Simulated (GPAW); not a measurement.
# How InTe absorbs and reflects light, part 2 of 2

Aim: the dielectric function of InTe, and the optical constants that follow from it.

GPAW 26.7.0; DFT, PBE, plane-wave PAW (GPAW data sets), scalar-relativistic, RPA, optical limit.

So far. Step 2 (Ground state): There are states at the Fermi level within the smearing, so the occupations stay smeared and the carriers get a Drude term.

### Step 4. Dielectric function, RPA (continued)

The Im ε, E ∥ x has structure finer than the step of the table below, so its rows give means over 1 eV, whole bins alone (the curve runs from 0.305 to 15.0 eV). Peaks (eV: height): 2.1: 25.8, 2.9: 20.0.

Sum at mesh points, not converged in k. The Im ε, E ∥ x by photon energy; means over each step:

```csv
photon energy (eV),"Im ε, E ∥ x"
1,20.9
2,22.6
3,17.7
4,11.9
5,7.20
6,4.53
7,3.17
8,1.94
9,1.24
10,1.09
11,0.605
12,0.584
13,0.583
14,0.496
```

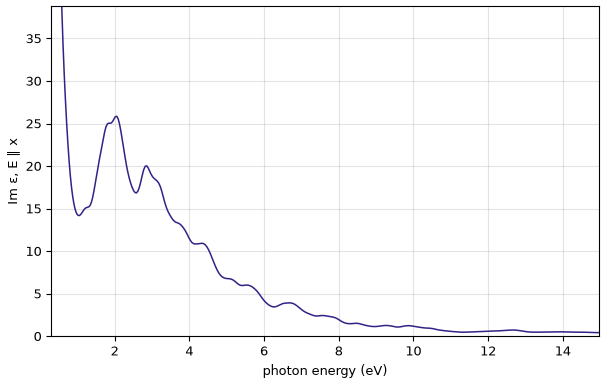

Im ε, E ∥ x, plotted against photon energy. Below 1 eV the curve runs off the scale.

Values under 1 per cm are given as 1; sum at mesh points, not converged in k. Absorption coefficient, E ∥ x against photon energy:

```csv
photon energy (eV),"absorption coefficient, E ∥ x (1/cm)"
1.01,9.2e5
1.99,9.4e5
3.02,1.2e6
3.98,1.4e6
4.98,1.5e6
6.02,1.7e6
6.99,1.7e6
8.03,1.7e6
9.02,1.5e6
10.03,1.5e6
11.03,1.4e6
12.02,1.2e6
13.00,1.2e6
14.04,1.1e6
```

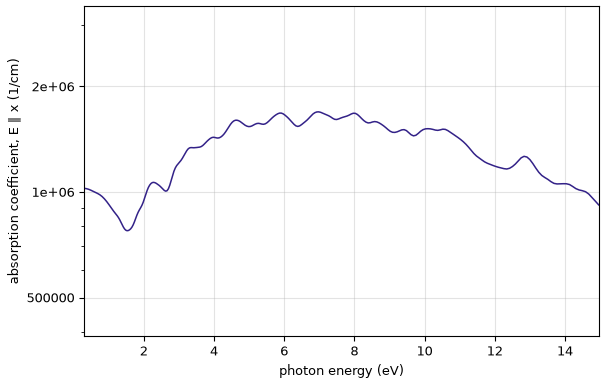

Absorption coefficient, E ∥ x against photon energy.

Sum at mesh points, not converged in k. The loss function −Im 1/ε at q → 0, E ∥ x by energy loss; read off at these points:

```csv
energy loss (eV),"loss function −Im 1/ε at q → 0, E ∥ x"
1,0.00206
2,0.0298
3,0.0410
4,0.0502
5,0.0621
6,0.0645
7,0.0841
8,0.0963
9,0.145
10,0.207
11,0.204
12,0.538
13,0.587
14,1.13
```

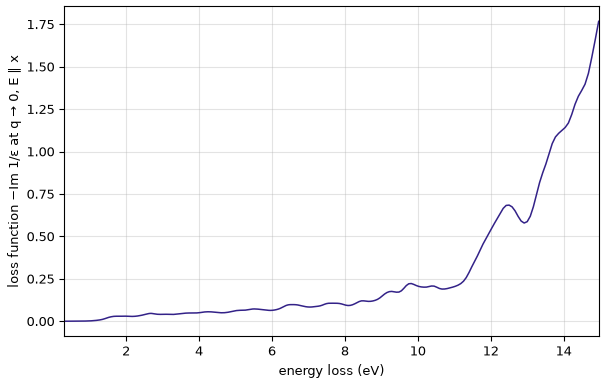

Loss function −Im 1/ε at q → 0, E ∥ x, plotted against energy loss.

The reflectivity at normal incidence, E ∥ x has structure finer than the step of the table below, so its rows give means over 0.5 eV, whole bins alone (the curve runs from 0.305 to 15.0 eV). Peaks (eV: height): 4.75: 69.9, 6.07: 71.2, 8.15: 73.0, 11.10: 71.6, 13.08: 54.8.

Sum at mesh points, not converged in k. Table of reflectivity at normal incidence, E ∥ x by photon energy; means over each step:

```csv
photon energy (eV),"reflectivity at normal incidence, E ∥ x (%)"
1.0,95.7
1.5,79.6
2.0,70.2
2.5,67.2
3.0,64.9
3.5,66.6
4.0,65.7
4.5,67.1
5.0,67.8
5.5,66.1
6.0,70.0
6.5,64.7
7.0,68.0
7.5,67.9
8.0,70.4
8.5,70.5
9.0,68.6
9.5,64.6
10.0,62.3
10.5,66.7
11.0,71.1
11.5,66.0
12.0,54.9
12.5,46.8
13.0,52.6
13.5,47.8
14.0,41.9
14.5,39.6
```

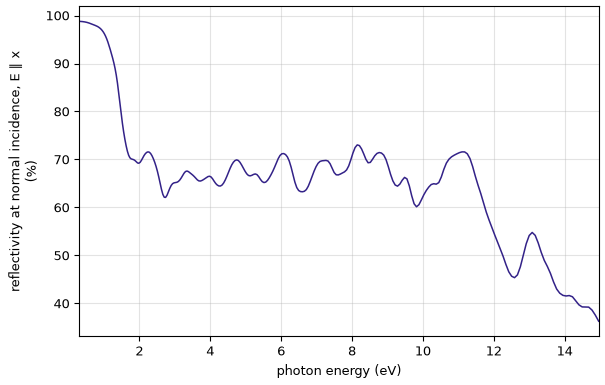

Reflectivity at normal incidence, E ∥ x against photon energy.

The Im ε, E ∥ x has structure finer than the step of the table below, so its rows give means over 1 eV, whole bins alone (the curve runs from 0.305 to 15.0 eV). Peaks (eV: height): without local fields 2.1: 27.0, 2.9: 21.9; with local fields 2.1: 25.8, 2.9: 20.0.

Sum at mesh points, not converged in k. The Im ε, E ∥ x by photon energy; means over each step:

```csv
photon energy (eV),without local fields,with local fields
1,21.0,20.9
2,23.4,22.6
3,19.5,17.7
4,13.1,11.9
5,7.58,7.20
6,4.74,4.53
7,3.26,3.17
8,1.91,1.94
9,1.26,1.24
10,1.12,1.09
11,0.632,0.605
12,0.656,0.584
13,0.560,0.583
14,0.427,0.496
```

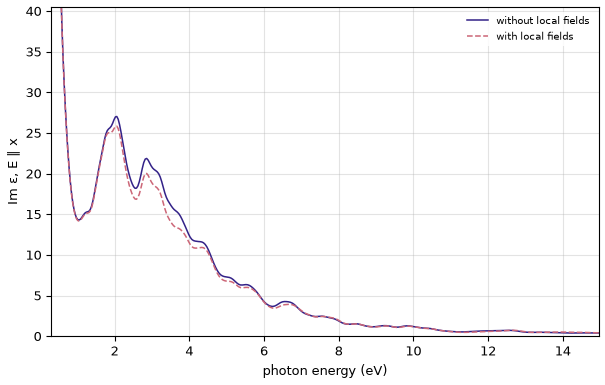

Im ε, E ∥ x, plotted against photon energy. Below 1 eV the curve runs off the scale.

From ε follow the optical constants at some laser and lamp lines:

```csv
wavelength (nm),n,k,R (%),1/α
1550,0.82,12.010,97.8,10 nm
800,2.00,4.942,76.1,13 nm
532,2.20,4.495,71.1,9.4 nm
365,1.93,3.887,67.4,7.5 nm
308,1.61,3.507,66.3,7.0 nm
248,1.12,3.034,67.4,6.5 nm
193,0.78,2.369,64.5,6.5 nm
```

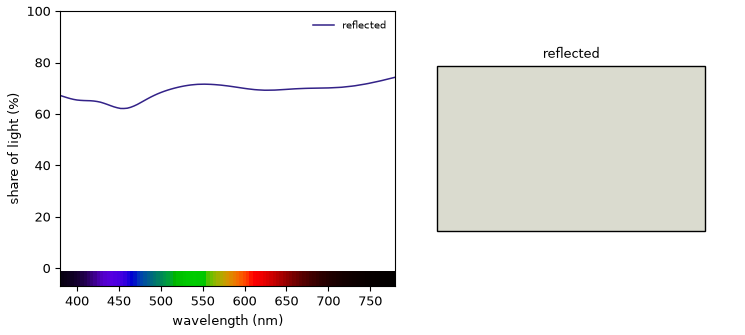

Light reflected across the visible range, with the colour that it makes of daylight (sRGB).

In reflection the computed colour is faintly yellow-green: x = 0.319, y = 0.342, luminous reflectivity 70 %.

### Step 5. What came out

At this level (PBE, RPA) InTe is a metal. The mesh is too coarse to trust the carriers' weight, the reflectivity or the colour to better than tens of per cent. In reflection the computed colour is faintly yellow-green: x = 0.319, y = 0.342, luminous reflectivity 70 %. The carriers' damping of 0.03 eV is typed, not computed; it shapes the response at the lowest energies. Spin-orbit coupling is left out although heavy atoms are present. GPAW's carrier term has the form −ωp²/(ω + i·rate)², which damps like twice the rate and fails at low energy, so the curves leave the lowest energies out. The sum runs over mesh points 0.15 Å⁻¹ apart with no interpolation, so peaks are partly noise of the mesh, and the Drude plasma energy, a sum over the Fermi surface, isn't converged.

Measured cost of the runs behind these results (GPAW, PBE, InTe, 2 atoms, cutoff 450 eV), all on 1 thread of Arm Neoverse V2, shared host:

| run | k-mesh | local-field cutoff | wall time |
| --- | --- | --- | --- |
| SCF | 6×6×6 | – | 4.5 s |
| states at fixed density | 12×12×12 | – | 78 s |
| dielectric function | 12×12×12 | 50 eV | 12 s |

Each time is that of one step. Some steps read the files of earlier runs, which need not all be listed here.

[Machine, clock and banner lines and Python warnings are left out of the logs.]

[Logs are printed without paths, hosts, clocks, repeated set-up lines and the standing remarks that a program may print on its own settings, such as how far it seeks lower states.]

[Hosts, paths, dates, database ids (printed as entryN), source tags and the programs' standing remarks are cut or masked in the printed files.]
